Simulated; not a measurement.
# Cu: single-point calculation

The run: single-point calculation of Cu (I4/mmm, 2 atoms in the cell). Method and program: DFT, PBE, paw_fr, spin-orbit coupling, Ueff = 8 eV on Cu d.

The structure derives from a Materials Project entry. Figures and captions count atoms from 1; the log counts them from 0 in places.

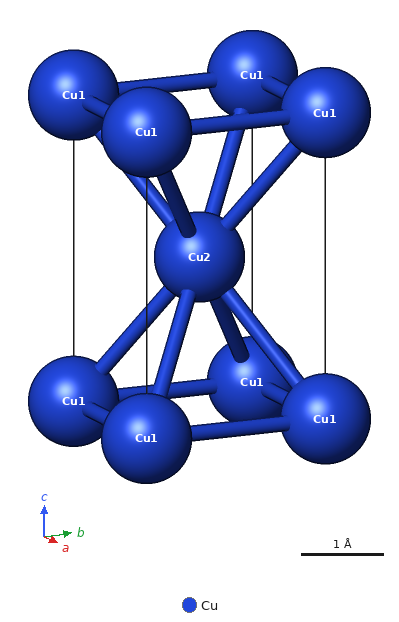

The structure (ball-and-stick view of the reduced cell, seen slightly off an axis; atoms are numbered from 1 in the order of the input). Near neighbours in the crystal (not all of them lie inside the picture): Cu has 12 Cu at 2.53 to 2.72 Å.

## Input
```yaml
crystal:
  lattice:
    - [3.8482933066, 0.0, -0.0003412654]
    - [0.0, 3.8482933217, 0.0]
    - [-1.9242966961, 0.0, 1.6497834418]
  atoms:
    - { symbol: Cu, position: [0.0, 0.0, 0.0] }
    - { symbol: Cu, position: [0.5, 0.5, 0.0] }
basis:
  ecutwfc: 420
kpoints:
  mp_grid: { grid: [9, 9, 20] }
hamiltonian:
  xc: pbe
  pseudopotentials: { kind: paw_fr }
  hubbard: { sites: [{ species: Cu, l: d, u_eff: 8.0 }], double_counting: fll }
scf:
  occupations: { method: gaussian, width: 0.1 }
output:
  forces: true
  eigenvalues: true
  stress: true
magnetization:
  noncollinear: true
  spin_orbit: true
```

Run as:
```bash
dft run input.yaml --threads 4 --pin off --max-ram 8192MiB --backend cpu --events-out ev --progress --plain --runs-dir out
```

## What the program printed
```
Cu: projections on atomic orbitals take those of the free atom [Ne] 3s2 3p6 3d10 4s1, of charge +0.00 (hamiltonian.pseudopotentials.projection_atoms); the dataset's partial waves leave at most 2.0e-9 of an orbital's norm unspanned inside its sphere
Engine: dft, x86_64-unknown-linux-gnu
Pseudopotentials: kind: paw_fr
Pseudopotential: Cu, paw_fr, valence charge 19, recommended cutoff 420 eV (normal), Cu.paw#standard-fr
Functional definition: PBE
  parameter kappa = 0.804
  parameter beta = 0.06672455060314922
  exchange = pbe_x(kappa = kappa, mu = beta*pi^2/3)
  correlation = pbe_c(beta = beta)
non-collinear run that drives no moment, with spin-orbit: no starting moment large enough to seed its density (crystal.atoms[].spin), no starting occupations that ask for one, no magnetisation constraint and no magnetic field, so the semilocal B_xc is pinned to zero
Crystal: 2 atoms, lattice volume = 24.430 Å³
Basis set: ecut = 420 eV, 475 PW (Γ), exchange–correlation on 54×54×36 points (8 copies of the dense FFT grid, shifted against one another)
Bands: 46, of which v1, the nominal top of the filled ones, is band 38 counted from 1 (37 counted from 0)
Symmetry: 8 space group operations + 8 with time reversal
Magnetic group: BNS 12.59 (UNI 66), of the structure as read, at distance tolerance 2.9e-5 Å
k-points: 455 of 1620
Projection manifold: j_resolved (fully-relativistic pseudo-atomic orbitals)
Non-local potential: Cu, projectors of the file, l = 0: 3, l = 1: 4, l = 2: 6, l = 3: 2
PAW form: soft (Blöchl's): semilocal exchange-correlation on the pseudo side does not see the compensation charge
PAW one-centre angular grid: Cu, 590 points (default); XC on 64 Gauss nodes
Initial density: superposition of atomic densities (chi_scale 0.1, normalization cell)
Initial wavefunctions: pseudopotential atomic-orbital guess
Functional: x = pbe(κ = 0.804, μ = 0.2195149727645171), c = pbe(β = 0.06672455060314922)
SCF iter   1: F=—  HF=-13250.573878 eV  |F-HF|=—  |Δ(HF+E_count)|=         —  Δρ=1.33e-1  dr2=2.78e0  dr2_m=0.00e0 (ungated)  ethr=3.10e-3  |M|=0.00e0 ∫|m|=0.00e0 μB  |m|>n=0.0e0 m-floor=0.0e0 τ_xc=0.0e0  β_m=0.30  ⟨swp⟩=7.0  Hψ=95911  notcnv=0  defer=187
preconditioner: auto → none  [metal: Δε(μ)=0.037 eV  Ē_g=12.691 eV  σ=0.100 eV  W_gap=0.20  n_scr=6 (ndim 8)  ℏωp=35.2 eV  f_vac=0.000  D(μ)=0.43/eV (n_scr^D=2)  sad-step TF]
SCF iter   2: F=—  HF=-13250.112966 eV  |F-HF|=—  |Δ(HF+E_count)|=   4.61e-1  Δρ=5.00e-2  dr2=5.09e-1  dr2_m=0.00e0 (ungated)  ethr=3.10e-3  |M|=0.00e0 ∫|m|=0.00e0 μB  |m|>n=0.0e0 m-floor=0.0e0 τ_xc=0.0e0  β_m=0.38  ⟨swp⟩=2.0  Hψ=36434  notcnv=0  defer=1296
SCF iter   3: F=—  HF=-13249.962985 eV  |F-HF|=—  |Δ(HF+E_count)|=   1.50e-1  Δρ=1.95e-2  dr2=8.65e-2  dr2_m=0.00e0 (ungated)  ethr=1.34e-3  |M|=0.00e0 ∫|m|=0.00e0 μB  |m|>n=0.0e0 m-floor=0.0e0 τ_xc=0.0e0  β_m=0.53  ⟨swp⟩=2.0  Hψ=23166  notcnv=0  defer=1298
SCF iter   4: F=—  HF=-13249.919014 eV  |F-HF|=—  |Δ(HF+E_count)|=   4.40e-2  Δρ=7.06e-3  dr2=4.27e-3  dr2_m=0.00e0 (ungated)  ethr=2.28e-4  |M|=0.00e0 ∫|m|=0.00e0 μB  |m|>n=0.0e0 m-floor=0.0e0 τ_xc=0.0e0  β_m=0.76  ⟨swp⟩=2.0  Hψ=33236  notcnv=0  defer=1296
SCF iter   5: F=—  HF=-13249.923611 eV  |F-HF|=—  |Δ(HF+E_count)|=   4.60e-3  Δρ=5.11e-4  dr2=1.64e-5  dr2_m=0.00e0 (ungated)  ethr=1.12e-5  |M|=0.00e0 ∫|m|=0.00e0 μB  |m|>n=0.0e0 m-floor=0.0e0 τ_xc=0.0e0  β_m=0.84  ⟨swp⟩=2.0  Hψ=32380  notcnv=0  defer=1296
SCF iter   6: F=—  HF=-13249.923632 eV  |F-HF|=—  |Δ(HF+E_count)|=   2.07e-5  Δρ=4.78e-5  dr2=4.59e-7  dr2_m=0.00e0 (ungated)  ethr=4.31e-8  |M|=0.00e0 ∫|m|=0.00e0 μB  |m|>n=0.0e0 m-floor=0.0e0 τ_xc=0.0e0  β_m=0.90  ⟨swp⟩=2.0  Hψ=37104  notcnv=0  defer=1296
SCF iter   7: F=-13249.923632 eV  HF=-13249.923632 eV  |F-HF|=7.57e-10  |Δ(HF+E_count)|=   7.91e-8  Δρ=3.48e-6  dr2=2.32e-9  dr2_m=0.00e0 (ungated)  ethr=2.63e-10  |M|=0.00e0 ∫|m|=0.00e0 μB  |m|>n=0.0e0 m-floor=0.0e0 τ_xc=0.0e0  ⟨swp⟩=8.4  Hψ=87439  notcnv=0
SCF 1 converged in 7 iterations: F = -13249.923632 eV  dr2 = 2.32e-9
  greatest PAW one-centre occupation: 1.000 electrons in one spin orbital (limit 2), on the Cu atom at site 1 (counted from 0), in its partial waves of l = 0
SCF converged after 7 iterations
Magnetization: |M| = 0.0000 μB,  M = (+0.0000, +0.0000, +0.0000) μB
Absolute magnetization: 0.0000 μB (∫|m|)
  site 0: m = (+0.0000, +0.0000, +0.0000) μB, |m| = 0.0000 μB  (R = 1.05 Å)
  site 1: m = (+0.0000, +0.0000, +0.0000) μB, |m| = 0.0000 μB  (R = 1.05 Å)
Free energy (F): -13249.923632 eV
Harris-Foulkes:  -13249.923632 eV  (|F-HF|=7.57e-10)
Internal energy: -13249.921210 eV  (E = F + TS)
E sigma→0 (E₀):  -13249.922421 eV
Entropy (-TS):   -0.002422 eV (-1.211 meV/atom)
Fermi energy:    15.523890 eV
--- Per-component energies (eV) ---
  E_band       = -794.908079
  E_kinetic    = 603.085272
  E_local      = -8269.722812  (includes V_loc(G=0)·N_el)
  E_nonlocal   = 797.224192
  E_hartree    = 3657.149949
  E_xc         = -177.566531
  E_vxc        = -229.058858  (∫ρ·V_xc dr)
  E_hubbard    = 0.788568  (on-site DFT+U / exact-exchange correction)
  E_vhub       = -77.626061  (the Hubbard potential's part of the band-sum identity)
  E_paw        = -3342.200528  (= ΣΔE_a)
  E_vpaw       = -933.114726  (= ΣTr[D̂ρ^β])
  E_aug_tail   = 0.000604  (compensation charges beyond the density's cutoff)
  E_ewald      = -6518.679925
  E_smearing   = -0.002422  (= −TS)
  E_closure    = -0.000000  (closes the sum)
  Σ components = -13249.923632   (vs F -13249.923632, Δ=0.00e0)
--- Hubbard shell moments (per corrected site; Tr N, ν in electrons; μ in μ_B) ---
  shell 0: Tr N=9.9004  μ_S=(-0.0000, -0.0000, +0.0000)  μ_L=(-0.0000, +0.0000, -0.0000)  μ=(-0.0000, +0.0000, -0.0000)  ν=0.0017 along (+0.745, -0.000, -0.667)
  shell 1: Tr N=9.9004  μ_S=(-0.0000, -0.0000, +0.0000)  μ_L=(-0.0000, +0.0000, +0.0000)  μ=(-0.0000, +0.0000, +0.0000)  ν=0.0017 along (+0.745, -0.000, -0.667)
--- Forces (eV/Å), atoms counted from 1 ---
  atom   1  Cu    -0.00000000    -0.00000000    -0.00000000
  atom   2  Cu    -0.00000000    -0.00000000    -0.00000000
  max |Σ_I F_I| component: 1.29e-26 eV/Å
--- Stress (GPa, compression-positive) ---
        0.732375       0.000000      -0.031024
        0.000000       0.257924       0.000000
       -0.031024       0.000000       3.519312
  P = ⅓ Tr σ = 1.5032 GPa (15.032 kbar)
--- Band table (eV; the first three rows and the last of 455) ---
  k-point 0: bands = ["-95.6142", "-95.6142", "-95.6103", "-95.6103", "-54.7673", "-54.7673", "-54.7214", "-54.7214", "-52.2043", "-52.2043", "-52.1548", "-52.1548", "-52.1271", "-52.1271", "-52.1264", "-52.1264", "6.9353", "6.9353", "8.0256", "8.0256", "8.5923", "8.5923", "9.6509", "9.6509", "9.7496", "9.7496", "10.2213", "10.2213", "10.4302", "10.4302", "10.9197", "10.9197", "11.0900", "11.0900", "11.2064", "11.2064", "11.6020", "11.6020", "16.5741", "16.5741", "21.7225", "21.7225", "30.2484", "30.2484", "30.4985", "30.4986"]
  k-point 1: bands = ["-95.6138", "-95.6138", "-95.6093", "-95.6093", "-54.7676", "-54.7676", "-54.7231", "-54.7231", "-52.2036", "-52.2036", "-52.1564", "-52.1564", "-52.1291", "-52.1291", "-52.1283", "-52.1283", "7.0801", "7.0801", "8.0920", "8.0920", "8.6112", "8.6112", "9.6742", "9.6742", "9.7713", "9.7713", "10.2111", "10.2111", "10.4157", "10.4157", "10.8997", "10.8997", "11.0740", "11.0740", "11.1718", "11.1718", "11.3712", "11.3712", "16.9692", "16.9692", "21.7813", "21.7813", "29.3759", "29.3759", "29.5322", "29.5322"]
  k-point 2: bands = ["-95.6124", "-95.6124", "-95.6068", "-95.6068", "-54.7686", "-54.7686", "-54.7279", "-54.7279", "-52.2015", "-52.2015", "-52.1609", "-52.1609", "-52.1356", "-52.1356", "-52.1329", "-52.1329", "7.4952", "7.4952", "8.2754", "8.2754", "8.6719", "8.6719", "9.7454", "9.7454", "9.8312", "9.8312", "10.1312", "10.1312", "10.4313", "10.4313", "10.7445", "10.7445", "10.8560", "10.8560", "11.0227", "11.0227", "11.2100", "11.2100", "17.9478", "17.9478", "21.9681", "21.9681", "27.6012", "27.6012", "27.8541", "27.8542"]
  k-point 454: bands = ["-95.6149", "-95.6149", "-95.6142", "-95.6142", "-54.7617", "-54.7617", "-54.7584", "-54.7584", "-52.2001", "-52.2001", "-52.1962", "-52.1962", "-52.1454", "-52.1454", "-52.1418", "-52.1418", "8.2477", "8.2477", "8.2942", "8.2942", "9.5057", "9.5057", "9.5131", "9.5131", "10.1220", "10.1220", "10.1882", "10.1882", "10.7285", "10.7285", "10.9266", "10.9266", "11.2580", "11.2580", "11.2947", "11.2947", "13.7297", "13.7297", "14.9789", "14.9789", "20.9532", "20.9532", "21.9659", "21.9659", "33.2994", "33.2994"]
Occupation matrices written to [file]
```

## Results in brief

| quantity | value |
| --- | --- |
| outcome | converged |
| space group (tolerance 0.01 Å) | I4/mmm (139) |
| electrons treated | 38 |
| free energy | −13249.9236 eV |
| Fermi energy | 15.524 eV |
| gap on the k-point mesh | none (metallic) |
| net moment of the cell | 0.00 μB |
| integrated absolute moment | 0.00 μB |
| pressure | 1.50 GPa |
| largest force (length of the vector) | under 0.001 eV/Å |
| hardware | 4 threads of Intel Xeon (Sapphire Rapids), 32 GiB of memory available, shared host |
| wall time | 27 s (CPU time 1.8 min) |
| peak memory | 1.7 GiB |

## Remarks

Settings chosen away from the usual ones: hamiltonian.pseudopotentials set to {"kind": "paw_fr"}; magnetization set to {"noncollinear": true, "spin_orbit": true}; hamiltonian.hubbard set to {"sites": [{"species": "Cu", "l": "d", "u_eff": 8.0}], "double_counting": "fll"}.
